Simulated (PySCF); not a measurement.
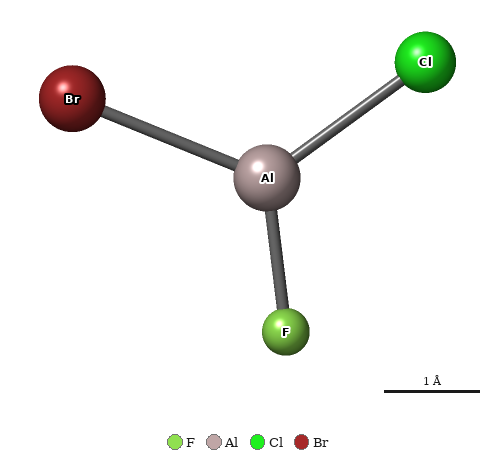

*The structure (ball-and-stick view, seen on its broad side). Sticks mark near contacts.*

Bond lengths as drawn: Al–Br 2.22 Å, Al–Cl 2.07 Å and Al–F 1.63 Å.

# Property calculation, with input and output: AlBrClF

System: AlBrClF, SMILES [F][Al]([Cl])[Br].
Method: PBE/cc-pVDZ, RKS (PySCF 2.14.0).

The geometry comes from this level: PBE0-D4/def2-TZVP.

**Input file (job.py)**
```python
import numpy
from pyscf import gto, scf, dft, lo
from pyscf import df

mol = gto.Mole()
mol.atom = '''
F      0.521186     1.004200     3.085923
Al     0.097510    -0.002646     0.199177
Cl     2.178287    -3.056443    -1.062971
Br    -2.691915     1.940749    -2.260301
'''
mol.verbose = 4
mol.unit = 'bohr'
mol.max_memory = 1860
mol.charge = 0
mol.basis = 'cc-pvdz'
mol.build()

mf = dft.RKS(mol)
mf.xc = 'pbe'
mf = mf.density_fit(auxbasis=df.aug_etb(mol, beta=2.0))
mf.conv_tol = 1e-10
mf.grids.level = 4
mf.kernel()
if not mf.converged:
    mf = mf.newton().run(mf.mo_coeff, mf.mo_occ)

e_tot = mf.e_tot
print('E(%s) = %.9f' % ('PBE', e_tot))
mf.analyze()
quad = mf.quad_moment()
occ = mf.mo_coeff[:, mf.mo_occ > 0]
iaos = lo.vec_lowdin(lo.iao.iao(mol, occ), mf.get_ovlp())
c = iaos.T @ mf.get_ovlp() @ occ
pop_iao, q_iao = scf.hf.mulliken_pop(lo.iao.reference_mol(mol), (c * mf.mo_occ[mf.mo_occ > 0]) @ c.T, numpy.eye(c.shape[0]), verbose=0)
print('IAO charges', numpy.round(q_iao, 4))
```

Hardware: 1 thread of Intel Xeon @ 2.50GHz (Skylake/Cascade Lake), 16 GiB of memory available, shared host.

Launched with:
```bash
OMP_NUM_THREADS=1 python job.py
```

**The program's output**
```
PySCF version 2.14.0

[INPUT] num. atoms = 4
[INPUT] num. electrons = 74
[INPUT] charge = 0
[INPUT] spin (= nelec alpha-beta = 2S) = 0
[INPUT] symmetry False subgroup None
[INPUT] Mole.unit = bohr
[INPUT] Symbol           X                Y                Z      unit          X                Y                Z       unit  Magmom
[INPUT]  1 F      0.275799753851   0.531399755206   1.633000126254 AA    0.521186000000   1.004200000000   3.085923000000 Bohr   0.0
[INPUT]  2 Al     0.051600069837  -0.001400202900   0.105399929339 AA    0.097510000000  -0.002646000000   0.199177000000 Bohr   0.0
[INPUT]  3 Cl     1.152699839243  -1.617399982076  -0.562500029069 AA    2.178287000000  -3.056443000000  -1.062971000000 Bohr   0.0
[INPUT]  4 Br    -1.424500071734   1.027000142916  -1.196099779020 AA   -2.691915000000   1.940749000000  -2.260301000000 Bohr   0.0

nuclear repulsion = 362.263356492251
number of shells = 21
number of NR pGTOs = 185
number of NR cGTOs = 77
basis = cc-pvdz
ecp = {}
ETB for Al: l = 0, exps = 0.12946 * 2^n , n = 0..17
ETB for Al: l = 1, exps = 0.12449478382647201 * 2^n , n = 0..14
ETB for Al: l = 2, exps = 0.11972 * 2^n , n = 0..12
ETB for Al: l = 3, exps = 0.21273025172739302 * 2^n , n = 0..6
ETB for Al: l = 4, exps = 0.378 * 2^n , n = 0..0
ETB for Br: l = 0, exps = 0.32138 * 2^n , n = 0..19
ETB for Br: l = 1, exps = 0.30445429804816354 * 2^n , n = 0..17
ETB for Br: l = 2, exps = 0.28842 * 2^n , n = 0..14
ETB for Br: l = 3, exps = 0.486198552034043 * 2^n , n = 0..11
ETB for Br: l = 4, exps = 0.8196 * 2^n , n = 0..8
ETB for F: l = 0, exps = 0.7794 * 2^n , n = 0..12
ETB for F: l = 1, exps = 0.7355674544186958 * 2^n , n = 0..9
ETB for F: l = 2, exps = 0.6942 * 2^n , n = 0..7
ETB for F: l = 3, exps = 1.5089652083464349 * 2^n , n = 0..3
ETB for F: l = 4, exps = 3.28 * 2^n , n = 0..0
ETB for Cl: l = 0, exps = 0.3876 * 2^n , n = 0..16
ETB for Cl: l = 1, exps = 0.35437607142695177 * 2^n , n = 0..13
ETB for Cl: l = 2, exps = 0.324 * 2^n , n = 0..11
ETB for Cl: l = 3, exps = 0.6235382907247958 * 2^n , n = 0..5
ETB for Cl: l = 4, exps = 1.2 * 2^n , n = 0..0

******** <class 'pyscf.df.df_jk.DFRKS'> ********
method = DFRKS
initial guess = minao
damping factor = 0
level_shift factor = 0
DIIS = <class 'pyscf.scf.diis.CDIIS'>
diis_start_cycle = 1
diis_space = 8
diis_damp = 0
SCF conv_tol = 1e-10
SCF conv_tol_grad = None
SCF max_cycles = 50
direct_scf = False
XC library pyscf.dft.libxc version 7.0.0
    S. Lehtola, C. Steigemann, M. J.T. Oliveira, and M. A.L. Marques.,  SoftwareX 7, 1–5 (2018)
XC functionals = pbe
    J. P. Perdew, K. Burke, and M. Ernzerhof.,  Phys. Rev. Lett. 77, 3865 (1996)
    J. P. Perdew, K. Burke, and M. Ernzerhof.,  Phys. Rev. Lett. 78, 1396 (1997)
    J. P. Perdew, K. Burke, and M. Ernzerhof.,  Phys. Rev. Lett. 77, 3865 (1996)
    J. P. Perdew, K. Burke, and M. Ernzerhof.,  Phys. Rev. Lett. 78, 1396 (1997)
radial grids:
    Treutler-Ahlrichs [JCP 102, 346 (1995); DOI:10.1063/1.469408] (M4) radial grids

becke partition: Becke, JCP 88, 2547 (1988); DOI:10.1063/1.454033
pruning grids: <function nwchem_prune>
grids dens level: 4
symmetrized grids: False
atomic radii adjust function: <function treutler_atomic_radii_adjust>
small_rho_cutoff = 0
Set gradient conv threshold to 1e-05
Initial guess from minao.
tot grids = 116408
init E= -3375.24014574497
  HOMO = -0.317386002587308  LUMO = -0.0907376008922922  gap/eV = 6.16742
cycle= 1 E= -3375.8973986148  delta_E= -0.657  |g|= 0.702  |ddm|= 1.73
  HOMO = -0.198894560560962  LUMO = -0.0737120039270636  gap/eV = 3.40639
cycle= 2 E= -3375.34349915595  delta_E= 0.554  |g|=  1.9  |ddm|= 1.62
  HOMO = -0.263425016201172  LUMO = -0.0780886450321114  gap/eV = 5.04326
cycle= 3 E= -3375.98804776175  delta_E= -0.645  |g|= 0.185  |ddm|= 1.19
  HOMO = -0.28476752864598  LUMO = -0.0779610818474077  gap/eV = 5.62749
cycle= 4 E= -3375.99659760083  delta_E= -0.00855  |g|= 0.0914  |ddm|= 0.264
  HOMO = -0.283758825257959  LUMO = -0.0820945563006705  gap/eV = 5.48756
cycle= 5 E= -3375.99883946265  delta_E= -0.00224  |g|= 0.0209  |ddm|= 0.0891
  HOMO = -0.282067609452265  LUMO = -0.0802599441816598  gap/eV = 5.49147
cycle= 6 E= -3375.99895922198  delta_E= -0.00012  |g|= 0.00538  |ddm|= 0.0195
  HOMO = -0.281797851201288  LUMO = -0.0804572987004972  gap/eV = 5.47876
cycle= 7 E= -3375.99896508653  delta_E= -5.86e-06  |g|= 0.00119  |ddm|= 0.00452
  HOMO = -0.281918914520086  LUMO = -0.0804494768386048  gap/eV = 5.48226
cycle= 8 E= -3375.99896552202  delta_E= -4.35e-07  |g|= 0.000338  |ddm|= 0.00136
  HOMO = -0.281906290515289  LUMO = -0.0804465236600151  gap/eV = 5.48200
cycle= 9 E= -3375.99896554945  delta_E= -2.74e-08  |g|= 3.54e-05  |ddm|= 0.000291
  HOMO = -0.281908447912101  LUMO = -0.0804468922132275  gap/eV = 5.48205
cycle= 10 E= -3375.99896554977  delta_E= -3.19e-10  |g|= 1.72e-05  |ddm|= 4.41e-05
  HOMO = -0.281907996704809  LUMO = -0.0804473298303559  gap/eV = 5.48202
cycle= 11 E= -3375.99896554985  delta_E= -7.73e-11  |g|= 6.93e-07  |ddm|= 1.59e-05
  HOMO = -0.281907891400343  LUMO = -0.0804471809254168  gap/eV = 5.48203
```

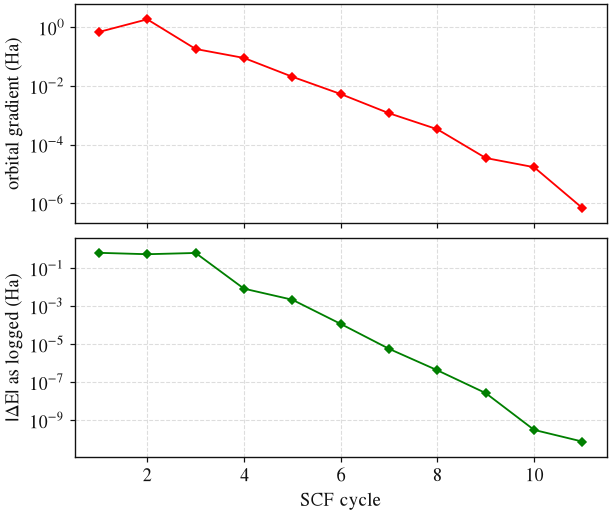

*Convergence of the self-consistent field: orbital gradient and size of the energy change against the SCF cycle.*

The residual comes down, with one marked jump up, by a factor of about 2.5, at step 2.

```
Extra cycle  E= -3375.99896554986  delta_E= -7.28e-12  |g|= 7.22e-07  |ddm|= 1.6e-06
converged SCF energy = -3375.99896554986
E(PBE) = -3375.998965550
**** SCF Summaries ****
Total Energy =                       -3375.998965549856621
Nuclear Repulsion Energy =             362.263356492251205
One-electron Energy =                -5415.950755920369375
Two-electron Energy =                 1677.688433878261549
Two-electron Coulomb Energy =         1825.661541762904790
DFT Exchange-Correlation Energy =     -147.973107884643298
HOMO-LUMO gap [eV] =                     5.482025160596668
**** MO energy ****
MO #1   energy= -481.043658801787  occ= 2
MO #2   energy= -100.685903756624  occ= 2
MO #3   energy= -61.8552526754739  occ= 2
MO #4   energy= -55.7691614134193  occ= 2
MO #5   energy= -55.767469346626   occ= 2
MO #6   energy= -55.7670771444489  occ= 2
MO #7   energy= -55.4912367180271  occ= 2
MO #8   energy= -24.2639055035203  occ= 2
MO #9   energy= -9.18820695717356  occ= 2
MO #10  energy= -8.4413090358225   occ= 2
MO #11  energy= -7.00901359067725  occ= 2
MO #12  energy= -7.003909936917    occ= 2
MO #13  energy= -7.00286802821845  occ= 2
MO #14  energy= -6.31534545612524  occ= 2
MO #15  energy= -6.30865151419165  occ= 2
MO #16  energy= -6.3073763901345   occ= 2
MO #17  energy= -4.02602863926138  occ= 2
MO #18  energy= -2.63168892806542  occ= 2
MO #19  energy= -2.62793870574882  occ= 2
MO #20  energy= -2.62786459925253  occ= 2
MO #21  energy= -2.51452827580384  occ= 2
MO #22  energy= -2.51280708624511  occ= 2
MO #23  energy= -2.51189390985765  occ= 2
MO #24  energy= -2.50685621561797  occ= 2
MO #25  energy= -2.50681809541286  occ= 2
MO #26  energy= -1.06944163811603  occ= 2
MO #27  energy= -0.762382285013317 occ= 2
MO #28  energy= -0.724094825615701 occ= 2
MO #29  energy= -0.4329655557695   occ= 2
MO #30  energy= -0.381019024090829 occ= 2
MO #31  energy= -0.373748398797356 occ= 2
MO #32  energy= -0.368367236832687 occ= 2
MO #33  energy= -0.337630330155157 occ= 2
MO #34  energy= -0.315543885160773 occ= 2
MO #35  energy= -0.309180748469167 occ= 2
MO #36  energy= -0.291333025098863 occ= 2
MO #37  energy= -0.281907891400343 occ= 2
MO #38  energy= -0.0804471809254168 occ= 0
MO #39  energy= -0.0626896069549949 occ= 0
MO #40  energy= 0.0306347938723657 occ= 0
MO #41  energy= 0.0563857782337931 occ= 0
MO #42  energy= 0.10822254771885   occ= 0
MO #43  energy= 0.157058182292631  occ= 0
MO #44  energy= 0.165336216651527  occ= 0
MO #45  energy= 0.182856331179293  occ= 0
MO #46  energy= 0.19201919682765   occ= 0
MO #47  energy= 0.250288344594334  occ= 0
MO #48  energy= 0.258668525323064  occ= 0
MO #49  energy= 0.276502740849848  occ= 0
MO #50  energy= 0.397540772700471  occ= 0
MO #51  energy= 0.481089481544847  occ= 0
MO #52  energy= 0.482077960925419  occ= 0
MO #53  energy= 0.49766117919265   occ= 0
MO #54  energy= 0.507766050007767  occ= 0
MO #55  energy= 0.515607869779344  occ= 0
MO #56  energy= 0.535278621710979  occ= 0
MO #57  energy= 0.56203979218008   occ= 0
MO #58  energy= 0.589451909409985  occ= 0
MO #59  energy= 0.610248995898154  occ= 0
MO #60  energy= 0.621632763910867  occ= 0
MO #61  energy= 0.660793451834851  occ= 0
MO #62  energy= 0.697410218427902  occ= 0
MO #63  energy= 0.70697276127148   occ= 0
MO #64  energy= 0.768099392030178  occ= 0
MO #65  energy= 0.789773329907225  occ= 0
MO #66  energy= 0.928262095160782  occ= 0
MO #67  energy= 0.993696386616557  occ= 0
MO #68  energy= 1.15322369844532   occ= 0
MO #69  energy= 1.21210493770957   occ= 0
MO #70  energy= 1.24753997263472   occ= 0
MO #71  energy= 1.30085025254678   occ= 0
MO #72  energy= 2.23614812241028   occ= 0
MO #73  energy= 3.45953712802189   occ= 0
MO #74  energy= 3.46368113197793   occ= 0
MO #75  energy= 3.47686903724326   occ= 0
MO #76  energy= 3.50741638083674   occ= 0
MO #77  energy= 3.55741943317413   occ= 0
 ** Mulliken pop on meta-lowdin orthogonal AOs  **
 ** Mulliken pop  **
pop of  0 F 1s            1.99997
pop of  0 F 2s            1.83458
pop of  0 F 3s            0.00106
pop of  0 F 2px           1.88193
pop of  0 F 2py           1.88010
pop of  0 F 2pz           1.83730
pop of  0 F 3px           0.00044
pop of  0 F 3py           0.00046
pop of  0 F 3pz           0.00085
pop of  0 F 3dxy          0.00009
pop of  0 F 3dyz          0.00073
pop of  0 F 3dz^2         0.00103
pop of  0 F 3dxz          0.00057
pop of  0 F 3dx2-y2       0.00009
pop of  1 Al 1s           1.99998
pop of  1 Al 2s           1.99952
pop of  1 Al 3s           0.68553
pop of  1 Al 4s           0.01634
pop of  1 Al 2px          1.99980
pop of  1 Al 2py          1.99981
pop of  1 Al 2pz          1.99986
pop of  1 Al 3px          0.42967
pop of  1 Al 3py          0.44045
pop of  1 Al 3pz          0.40972
pop of  1 Al 4px          0.01164
pop of  1 Al 4py          0.01369
pop of  1 Al 4pz          0.01824
pop of  1 Al 3dxy         0.00654
pop of  1 Al 3dyz         0.01360
pop of  1 Al 3dz^2        0.01144
pop of  1 Al 3dxz         0.01449
pop of  1 Al 3dx2-y2      0.01150
pop of  2 Cl 1s           2.00000
pop of  2 Cl 2s           1.99976
pop of  2 Cl 3s           1.82884
pop of  2 Cl 4s           0.00150
pop of  2 Cl 2px          1.99993
pop of  2 Cl 2py          1.99992
pop of  2 Cl 2pz          1.99993
pop of  2 Cl 3px          1.80948
pop of  2 Cl 3py          1.73033
pop of  2 Cl 3pz          1.87183
pop of  2 Cl 4px          0.00083
pop of  2 Cl 4py          0.00112
pop of  2 Cl 4pz          0.00048
pop of  2 Cl 3dxy         0.00436
pop of  2 Cl 3dyz         0.00264
pop of  2 Cl 3dz^2        0.00176
pop of  2 Cl 3dxz         0.00152
pop of  2 Cl 3dx2-y2      0.00261
pop of  3 Br 1s           2.00000
pop of  3 Br 2s           1.99990
pop of  3 Br 3s           1.99925
pop of  3 Br 4s           1.88373
pop of  3 Br 5s           0.00196
pop of  3 Br 2px          1.99999
pop of  3 Br 2py          1.99999
pop of  3 Br 2pz          1.99999
pop of  3 Br 3px          1.99981
pop of  3 Br 3py          1.99983
pop of  3 Br 3pz          1.99982
pop of  3 Br 4px          1.72876
pop of  3 Br 4py          1.81203
pop of  3 Br 4pz          1.78073
pop of  3 Br 5px          0.00110
pop of  3 Br 5py          0.00077
pop of  3 Br 5pz          0.00080
pop of  3 Br 3dxy         1.99990
pop of  3 Br 3dyz         1.99990
pop of  3 Br 3dz^2        1.99990
pop of  3 Br 3dxz         1.99989
pop of  3 Br 3dx2-y2      1.99990
pop of  3 Br 4dxy         0.00292
pop of  3 Br 4dyz         0.00292
pop of  3 Br 4dz^2        0.00183
pop of  3 Br 4dxz         0.00433
pop of  3 Br 4dx2-y2      0.00214
 ** Mulliken atomic charges  **
charge of    0F =     -0.43922
charge of    1Al =      0.91817
charge of    2Cl =     -0.25684
charge of    3Br =     -0.22211
Dipole moment(X, Y, Z, Debye): -0.25319, -0.01127, -0.58515
Traceless quadrupole moment (Debye*A):

IAO charges [-0.5143  1.0504 -0.3017 -0.2344]
```

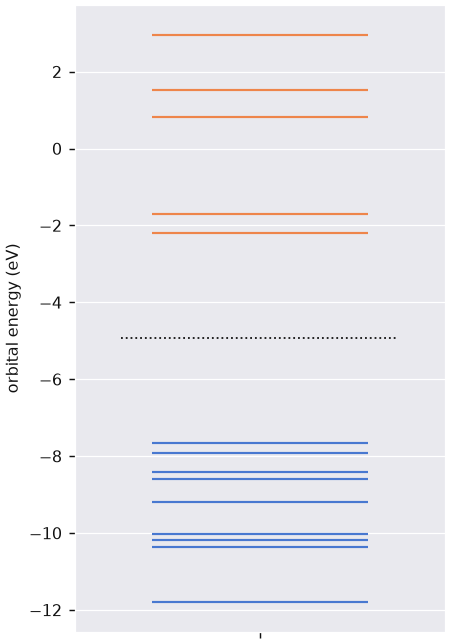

*Orbital energies near the frontier; the dotted line parts filled from empty levels, and levels within 0.02 eV of each other stand side by side.*

Highest filled −7.67 eV, lowest empty −2.19 eV, 5.48 eV apart.

**Key numbers**

```tsv
quantity	value
outcome	converged
total energy	−3375.998966 hartree
basis functions	77
HOMO	−7.67 eV
LUMO	−2.19 eV
dipole moment	0.64 D
wall time	20 s
peak memory	0.37 GiB
```
